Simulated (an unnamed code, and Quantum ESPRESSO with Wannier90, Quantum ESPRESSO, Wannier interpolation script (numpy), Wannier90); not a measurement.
# Tc: Hall conductivities by two programs

The same cell of Tc goes through two programs. Which numbers are robust?

Program: unnamed code, and Quantum ESPRESSO with Wannier90. Level of theory: PBE, plane waves, spinors with spin–orbit coupling; Wannier interpolation. Results are calculated unless marked as measured.

**1. Starting point**

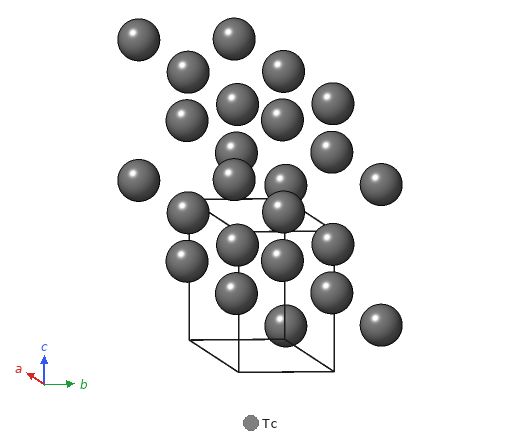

The cell as given, from a free direction (technetium grey). 3×2×2 cells are drawn.

The cell is taken from the Crystallography Open Database. 

**2. The state with spin–orbit coupling, the unnamed code**

A spin Hall current needs spin–orbit coupling here, so the states are spinors from the start. The run fixes the density and the energy scale for the windows of the Wannier step. A path through the zone is solved too, as a test for the model.

The input, input.yaml:

```yaml
crystal:
  lattice:
    - [2.74, 0.0, 0.0]
    - [-1.37, 2.3729096064, 0.0]
    - [0.0, 0.0, 4.398]
  atoms:
    - { symbol: Tc, position: [0.3333333333, 0.6666666667, 0.25] }
    - { symbol: Tc, position: [0.6666666667, 0.3333333333, 0.75] }
kpoints:
  mp_grid: { grid: [9, 9, 5] }
  band_path:
    path:
      - [0.0, 0.0, 0.0]
      - [0.5, 0.0, 0.0]
      - [0.3333333333, 0.3333333333, 0.0]
      - [0.0, 0.0, 0.0]
      - [0.0, 0.0, 0.5]
      - [0.5, 0.0, 0.5]
    npoints: 15
scf:
  occupations: { method: fermi_dirac, width: 0.05 }
  n_extra_bands: 24
  max_iter: 120
hamiltonian:
  xc: pbe
magnetization:
  noncollinear: true
  spin_orbit: true
output:
  write_bands: true
  eigenvalues: true
checkpoint:
  write: ck
```

Started as:

```bash
dft run input.yaml --threads 2 --pin off --max-ram 6144MiB --backend cpu --events-out ev --progress --plain --runs-dir out
```

Numbers of over 12 decimals in the logs are rounded to 6 here.

Output:

```text
scf.n_extra_bands = 24 over 30 filled bands (N_el = 30.0): the run solves 54 bands
Engine: dft, aarch64-unknown-linux-gnu
Pseudopotentials: kind: paw_fr
Pseudopotential: Tc, paw, valence charge 15, recommended cutoff 500 eV (normal), Tc.paw
Functional definition: PBE
  parameter kappa = 0.804
  parameter beta = 0.066725
  exchange = pbe_x(kappa = kappa, mu = beta*pi^2/3)
  correlation = pbe_c(beta = beta)
[...]
k-point 0: bands = [... 26 lower, 21.4286, 21.4286, 21.6707, 21.6707, 22.2129, 22.2129, 22.3367, 22.3367, ... 20 higher]
  k-point 1: bands = [... 26 lower, 21.2066, 21.2066, 21.4164, 21.4164, 22.7565, 22.7565, 22.8391, 22.8391, ... 20 higher]
  k-point 2: bands = [... 26 lower, 20.7860, 20.7860, 20.9341, 20.9341, 21.0484, 21.0484, 23.7547, 23.7547, ... 20 higher]
  k-point 35: bands = [... 26 lower, 20.6058, 20.6058, 22.1324, 22.1324, 22.7026, 22.7026, 24.9602, 24.9602, ... 20 higher]
[key lines of the parts left out:]
SCF converged after 7 iterations
Magnetization: |M| = 0.0000 μB,  M = (+0.0000, +0.0000, +0.0000) μB
Free energy (F): -10796.994732 eV
Fermi energy:    22.465326 eV
```

The job ended after 18 s (2 threads of Arm Neoverse V1, shared host; peak memory 0.41 GiB).

Numbers from this step:

| Property | Result |
| --- | --- |
| Fermi energy | 22.47 eV |

The run, held to time reversal, converged; its Fermi energy lies at 22.47 eV on this program's zero.

**3. Overlaps and projections**

The dense sums are done on a tight-binding model made from this coarse mesh. The frozen window covers the Fermi energy, where the model has to be best; the outer window reaches high to give the trial orbitals states to project on.

Trial orbitals: Tc 5s, Tc 5p and Tc 4d (36 spinor functions). The windows are counted from the Fermi energy of the run before: outer to 42.2 eV above it, frozen to 3.0 eV.

input.yaml, the sections that differ from step 2:

```yaml
kpoints:
  mp_grid: { grid: [9, 9, 5] }
checkpoint:
  read: ck
output:
  wannier:
    kmesh: [6, 6, 3]
    projections:
      - { species: Tc, l: s, shell: 5 }
      - { species: Tc, l: p, shell: 5 }
      - { species: Tc, l: d, shell: 4 }
    seedname: w
    disentanglement: { window: [14.93, 64.7], frozen_window: [14.93, 25.47] }
# crystal, scf, hamiltonian, magnetization: as in step 2
```

Output:

```text
Tc: the file doesn't list 5p, so it is added from the neutral free atom; the dataset's partial waves leave at most 2.9e-5 of an orbital's norm unspanned inside its sphere
[...]
Crystal: 2 atoms, lattice volume = 28.595 Å³
Basis set: ecut = 500 eV, 713 PW (Γ)
Bands: 54, of which v1, the nominal top of the filled ones, is band 30 counted from 1 (29 counted from 0)
[...]
k-point 0: bands = [... 26 lower, 21.4286, 21.4286, 21.6707, 21.6707, 22.2129, 22.2129, 22.3367, 22.3367, ... 20 higher]
  k-point 1: bands = [... 26 lower, 21.2066, 21.2066, 21.4164, 21.4164, 22.7564, 22.7564, 22.8391, 22.8391, ... 20 higher]
  k-point 2: bands = [... 26 lower, 20.7860, 20.7860, 20.9341, 20.9341, 21.0484, 21.0484, 23.7547, 23.7547, ... 20 higher]
  k-point 35: bands = [... 26 lower, 20.6058, 20.6058, 22.1324, 22.1324, 22.7025, 22.7025, 24.9602, 24.9602, ... 20 higher]
[key lines of the parts left out:]
SCF converged after 2 iterations
Magnetization: |M| = 0.0000 μB,  M = (+0.0000, +0.0000, +0.0000) μB
Free energy (F): -10796.994732 eV
Fermi energy:    22.465320 eV
```

Wall time 46 s (2 threads); peak memory 0.92 GiB.

The run wrote the overlaps, projections and energies for the next step.

**4. Sums over the zone**

Now the model is summed over the zone. Several meshes show the convergence; the finer ones use the symmetry of the state to skip equivalent points.

A script picks the subspace from the projections, lowers the spread by a short descent, and takes spin and orbital operators from the orthonormalised projections. Pairs of states closer than 0.02 eV are damped in the spin and orbital sums (the key broadening serves the optics alone). Meshes are rounded to multiples of the Wannier mesh, and the results are averaged over the point group, which imposes its zeros and equalities. The tops of the windows are set anew from the energies on the Wannier mesh. 

The input, berry.in:

```
seed = w
model = projections
fermi_energy = 22.46533
temperature = 100
threads = 2
electrons = 14
meshes = 24 24 12  54 54 27  78 78 39
reduce_mesh = true
outer_window = 14.93 63.97
frozen_window = 14.93 25.47
subspace_iterations = 15
spread_steps = 150
start = atomic
broadening = 0.1
bands_file = bands.tsv
path = 0 0 0  0.5 0 0  0.33333333 0.33333333 0  0 0 0  0 0 0.5  0.5 0 0.5
check_window = 1.5
```

Started as:

```bash
python berry.py berry.in
```

Output:

```text
Wannier interpolation of Berry-phase quantities

 bands 88, functions 36, k-points 108 (6 6 3), neighbours 8
 states in the outer window: 64 to 70; frozen: 16 to 24
 subspace: Omega_I = 32.2852 A^2 after 15 iterations; least singular value of the projections 4.43e-02; spread descent 150 steps; share on the trial orbitals 0.9867
 total spread 42.6185 A^2
   n      centre (A)                     spread (A^2)
   1    0.5089    2.0574    0.7741     1.3581
   2    0.5460    2.0744    0.8393     1.3673
   3    0.9286    0.3105    2.9366     1.3596
   4    1.8721    0.3058    3.6168     1.3517
   5    0.0881    1.9545    1.6276     1.3267
   6    0.0474    1.9311    1.6100     1.3521
[...]
sums are averaged over 48 operations of the point group (24 with time reversal)
 Fermi level of the model for 14 electrons at 100 K: 22.3792 eV (-86 meV from the typed one)

 bands on the path within 1.5 eV of the Fermi level: miss against the run's own, r.m.s. 12.8 meV, largest 136 meV (1109 levels)
 model ready after 37 s

 anomalous Hall conductivity at the Fermi level (S/cm)
   mesh            T = 0: yz          zx          xy    |  T: yz          zx          xy       seconds   points summed
   24   24   12          0.0         0.0         0.0  |         0.0         0.0         0.0      10.3      6912
   54   54   27          0.0         0.0         0.0  |         0.0         0.0         0.0       9.7      6480
   78   78   39          0.0         0.0         0.0  |         0.0         0.0         0.0      23.4     15876
 mesh 24 24 12: spin Hall z:xy x:yz y:zx    -412.1     -52.2    -100.0; orbital    5564.8    6899.9    5366.6; Nernst   0.000   0.000   0.000
 mesh 54 54 27: spin Hall z:xy x:yz y:zx    -238.9     -27.1     -94.5; orbital    5556.5    6841.5    5207.8; Nernst   0.000   0.000   0.000
 mesh 78 78 39: spin Hall z:xy x:yz y:zx    -105.8      12.3     -86.4; orbital    5551.6    6849.7    5257.9; Nernst   0.000   0.000   0.000
 largest part removed by the averaging on the shifted mesh 24 24 12 (noise of model and mesh): ahc 22, shc 134, ohc 244

 at the Fermi level, T = 100 K: states below 14.006, density of states 1.891 /eV a cell
[...]
plasma energies xx yy zz (eV):    7.742    7.742    8.927
[...]
spin Hall conductivity ((hbar/e) S/cm); rows current, columns field
   x         0.0        0.0        0.0
             0.0        0.0       12.3
             0.0       86.4        0.0
   y         0.0        0.0      -12.3
             0.0        0.0        0.0
           -86.4        0.0        0.0
   z         0.0     -105.8        0.0
           105.8        0.0        0.0
             0.0        0.0        0.0
 orbital (atom-centred) Hall conductivity ((hbar/e) S/cm); rows current, columns field
   x         0.0        0.0        0.0
             0.0        0.0     6849.7
             0.0    -5257.9        0.0
   y         0.0        0.0    -6849.7
             0.0        0.0        0.0
          5257.9        0.0        0.0
   z         0.0     5551.6        0.0
         -5551.6        0.0        0.0
             0.0        0.0        0.0
[...]
done after 81 s
```

Run time: 81 s. Hardware: 2 threads; peak memory 0.55 GiB; 2.2 min of CPU time.

Counting electrons on the dense mesh moves the Fermi energy by -86 meV from the typed one; the mesh and smearing of the self-consistent run and the miss of the model all enter. All sums of the script use the moved value.

The model follows the run's bands within 1.5 eV of the Fermi energy to 13 meV r.m.s. and 136 meV at worst, inside the 50 and 400 meV that were set as limits.

On the meshes from coarse to fine the spin Hall component z:xy at 100 K reads -412, -239 and -106 (hbar/e) S/cm. The last step changes it by about 126 %, so the sum is not converged.

T = 100 K, mesh [78, 78, 39]. Table of spin Hall conductivity by shift of the Fermi energy, zero at the neutral filling; values in (hbar/e) S/cm:

```csv
shift of the Fermi energy (eV),z:xy,x:yz,y:zx
-1.4,-779,-1016,-1177
-1.2,-742,-748,-913
-1.0,176,-374,-439
-0.8,66.2,-369,-571
-0.6,-149,-192,-234
-0.4,-126,-239,-350
-0.2,-278,-212,-347
0.0,-106,12.3,-86.4
0.2,-153,130,44.4
0.4,-131,129,247
0.6,-123,85.8,268
0.8,-158,-68.9,76.1
1.0,-111,-78.6,-14.3
1.2,-16.0,-43.3,48.5
1.4,86.6,22.0,51.2
```

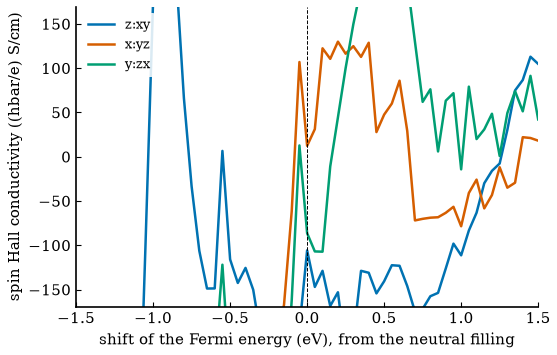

Spin Hall conductivity, plotted against shift of the Fermi energy. Below 1 eV the curve runs off the scale.

**5. The state with spin–orbit coupling, Quantum ESPRESSO**

The second program starts from the same cell.

The input, scf.in:

```
&control
  calculation = 'scf', prefix = 'w', outdir = './tmp', pseudo_dir = './pseudo'
/
&system
  ibrav = 0, nat = 2, ntyp = 1
  ecutwfc = 71
  occupations = 'smearing', smearing = 'fd', degauss = 0.003675
  nbnd = 55
  noncolin = .true., lspinorb = .true.
/
&electrons
  conv_thr = 1e-09, mixing_beta = 0.4, mixing_mode = 'plain', electron_maxstep = 100
/
CELL_PARAMETERS angstrom
 2.74000000 0.00000000 0.00000000
 -1.37000000 2.37290961 0.00000000
 0.00000000 0.00000000 4.39800000
ATOMIC_SPECIES
 Tc 1.0 Tc.upf
ATOMIC_POSITIONS crystal
 Tc 0.33333333 0.66666667 0.25000000
 Tc 0.66666667 0.33333333 0.75000000
K_POINTS automatic
 9 9 5 0 0 0
```

Started as:

```bash
OMP_NUM_THREADS=1 mpirun -n 2 pw.x -nk 2 -in scf.in > scf.out
```

Output:

```text
[excerpt: banner, timings and solver notes left out]
Program PWSCF v.7.5 starts
     bravais-lattice index     =            0
     lattice parameter (alat)  =       5.1778  a.u.
     unit-cell volume          =     192.9672 (a.u.)^3
     number of atoms/cell      =            2
     number of atomic types    =            1
     number of electrons       =        30.00
     number of Kohn-Sham states=           55
[...]
Called by electrons:
     Called by c_bands:
     Called by *egterg:
     Called by h_psi:
     General routines
     Parallel routines
=------------------------------------------------------------------------------=
   JOB DONE.
=------------------------------------------------------------------------------=
=------------------------------------------------------------------------------=
   JOB DONE.
=------------------------------------------------------------------------------=
[key lines of the parts left out:]
!    total energy              =    -339.36827664 Ry
the Fermi energy is    22.7137 ev
convergence has been achieved in   8 iterations
```

Read from the output:

```yaml
fermi_energy: 22.71 eV
```

The run, held to time reversal, converged; its Fermi energy lies at 22.71 eV on this program's zero.

**6. Non-self-consistent run**

This interface needs every point of a uniform mesh, without symmetry, and many empty states for the outer window.

The input, nscf.in:

```
&control
  calculation = 'nscf', prefix = 'w', outdir = './tmp', pseudo_dir = './pseudo', verbosity = 'low'
/
&system
  ibrav = 0, nat = 2, ntyp = 1
  ecutwfc = 71
  occupations = 'smearing', smearing = 'fd', degauss = 0.003675
  nbnd = 90
  noncolin = .true., lspinorb = .true.
  nosym = .true., noinv = .true.
/
&electrons
  conv_thr = 1e-09, mixing_beta = 0.4, mixing_mode = 'plain', electron_maxstep = 100, diago_full_acc = .true.
/
CELL_PARAMETERS angstrom
 2.74000000 0.00000000 0.00000000
 -1.37000000 2.37290961 0.00000000
 0.00000000 0.00000000 4.39800000
ATOMIC_SPECIES
 Tc 1.0 Tc.upf
ATOMIC_POSITIONS crystal
 Tc 0.33333333 0.66666667 0.25000000
 Tc 0.66666667 0.33333333 0.75000000
K_POINTS crystal
108
 0.0000000000 0.0000000000 0.0000000000 0.00925926
 0.0000000000 0.0000000000 0.3333333333 0.00925926
 0.0000000000 0.0000000000 0.6666666667 0.00925926
 ... (the rest of the uniform mesh)
```

Started as:

```bash
OMP_NUM_THREADS=1 mpirun -n 2 pw.x -nk 2 -in nscf.in > nscf.out
```

Output:

```text
[excerpt: banner, timings and solver notes left out]
[banner, memory and clock lines left out]
     bravais-lattice index     =            0
     lattice parameter (alat)  =       5.1778  a.u.
     unit-cell volume          =     192.9672 (a.u.)^3
     number of atoms/cell      =            2
     number of atomic types    =            1
     number of electrons       =        30.00
     number of Kohn-Sham states=           90
     kinetic-energy cutoff     =      71.0000  Ry
     charge density cutoff     =     284.0000  Ry
[...]
Dense  grid:    15597 G-vectors     FFT dimensions: (  27,  27,  45)
     The potential is recalculated from file :
     ./tmp/w.save/charge-density
     Starting wfcs are   40 randomized atomic wfcs +   50 random wfcs
     Band Structure Calculation
     End of band structure calculation
     Number of k-points >= 100: set verbosity='high' to print the bands.
     the Fermi energy is    22.6256 ev
     (compare with:    22.7137 eV, computed in scf)
     XML data file, pseudopotentials, collected wavefunctions
```

**7. The interface to Wannier90**

Overlaps between neighbouring points give spreads and the position operator; the spin matrices serve the spin current.

The input, pw2wan.in:

```
&inputpp
  outdir = './tmp', prefix = 'w', seedname = 'w'
  write_mmn = .true., write_amn = .true., write_spn = .true., spn_formatted = .true.
/
```

Started as:

```bash
OMP_NUM_THREADS=1 mpirun -n 2 pw2wannier90.x -in pw2wan.in > pw2wannier90.out
```

Output:

```text
[excerpt: banner, timings and solver notes left out]
[banner, memory and clock lines left out]
     Reading nscf_save data
     ./tmp/w.save/
     IMPORTANT: XC functional enforced from input :
     Exchange-correlation= PBE
                           (   1   4   3   4   0   0   0)
     Any further DFT definition will be discarded
     Please, verify this is what you really want
     Reading collected, re-writing distributed wavefunctions
      Spin CASE ( non-collinear )
  Wannier mode is: standalone
  -----------------
  *** Reading nnkp
  -----------------
[...]
-0.000005    0.577353    0.401277  1  1  1    1.000000
[... cut ...]
  *** Compute  A projections
  Number of local k points =      108
  AMN calculated
  ---------------
  *** Compute  M
  ---------------
  Number of local k points =      108
  MMN calculated
  ------------------
  *** Compute  Spin
  ------------------
  Number of local k points =      108
  SPIN calculated
  *** Orbital terms are not computed
  *** SHC terms are not computed
  ----------------
  *** Write bands
  ----------------
  *** Plot info is not printed
  *** Parity info is not printed
  ------------
  *** Stop pp
  ------------
     Internal routines:
     Internal routines:
```

**8. Subspace and localisation**

Wannier90 first disentangles the subspace, then fixes the gauge.

The input, w.win:

```
num_wann = 36
num_bands = 74
exclude_bands = 1-16
dis_win_max = 66.72
dis_froz_max = 25.71
dis_num_iter = 200
dis_conv_tol = 1e-7
dis_mix_ratio = 0.8
num_iter = 200
conv_tol = 1e-6
conv_window = 4
num_print_cycles = 50
guiding_centres = true
spinors = true
spn_formatted = true
write_u_matrices = true
begin projections
f=0.333333,0.666667,0.250000:s;p;d
f=0.666667,0.333333,0.750000:s;p;d
end projections
begin unit_cell_cart
ang
 2.74000000 0.00000000 0.00000000
 -1.37000000 2.37290961 0.00000000
 0.00000000 0.00000000 4.39800000
end unit_cell_cart
begin atoms_frac
Tc 0.33333333 0.66666667 0.25000000
Tc 0.66666667 0.33333333 0.75000000
end atoms_frac
mp_grid = 6 6 3
begin kpoints
 0.0000000000 0.0000000000 0.0000000000
 0.0000000000 0.0000000000 0.3333333333
 0.0000000000 0.0000000000 0.6666666667
 ... (the rest of the uniform mesh)
end kpoints
```

Started as:

```bash
OMP_NUM_THREADS=1 mpirun -n 2 wannier90.x w > wannier90.out
```

Output:

```text
[excerpt: banners, tables of k-points and intermediate centres left out]
                                    SYSTEM
                                    ------
                              Lattice Vectors (Ang)
                    a_1     2.740000   0.000000   0.000000
                    a_2    -1.370000   2.372910   0.000000
                    a_3     0.000000   0.000000   4.398000
                   Unit Cell Volume:      28.59479  (Ang^3)
                        Reciprocal-Space Vectors (Ang^-1)
                    b_1     2.293133   1.323941  -0.000000
[...]
 All done: wannier90 exiting
```

Wannier90's subspace iteration was stopped at its cap, which is common practice; the check of the interpolation is the first test of the model.

Read from the output:

* gauge-invariant spread: 30.78 Å²
* diagonal spread: 0.03304 Å²
* off-diagonal spread: 8.270 Å²
* total spread: 39.08 Å²

Interpolated by postw90 (geninterp) along a path through the zone, the model misses the run's bands near the Fermi energy by 6.7 meV r.m.s. (29 meV at most).

(Continued in part 2 of 2.)

[Logs and program files are shortened in this print: banners, set-up blocks, solver, clock and traceback lines can be left out without a mark of their own.]

[Logs are printed without paths, hosts, clocks, repeated set-up lines and the standing remarks that a program may print on its own settings, such as how far it seeks lower states.]

[Hosts, paths, dates, database ids (printed as entryN), source tags and the programs' standing remarks are cut or masked in the printed files.]

[Where a cell is said to come from a database of computed structures, the database is the Materials Project.]

[Lattice constants of own cells that a recipe calls measured were typed without a cited source.]
